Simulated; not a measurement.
# The band structure of MoSO

A single layer of MoSO with a hexagonal cell, 2.8 Å from its lowest to its highest nuclei, with a = 3.000 Å in the plane. The bands below were computed with PBE (a plane-wave cutoff of 420 eV and 10 × 10 × 1 k-points). Zero is the top of the valence band.

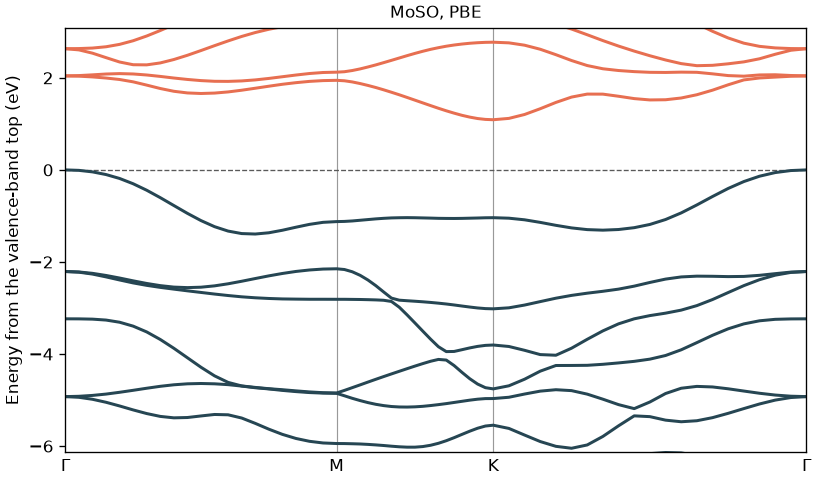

## Exercises

1. Where on the path does the valence band peak?
2. Where is the bottom of the conduction band?
3. Is the gap on this path direct, and how large is it?

## Answers

1. At Γ.
2. At K.
3. Indirect, 1.09 eV; the smallest vertical gap is 2.04 eV.

PBE as a rule gives too small a gap, so the measured one is probably larger. The run leaves out spin–orbit coupling, which splits some of these bands by up to a few tenths of an eV.

The run (SCF and bands, PBE, MoSO, 3 atoms, k-mesh 10×10×1, cutoff 420 eV) took 5.4 s on 4 threads of Arm Neoverse V2, shared host.
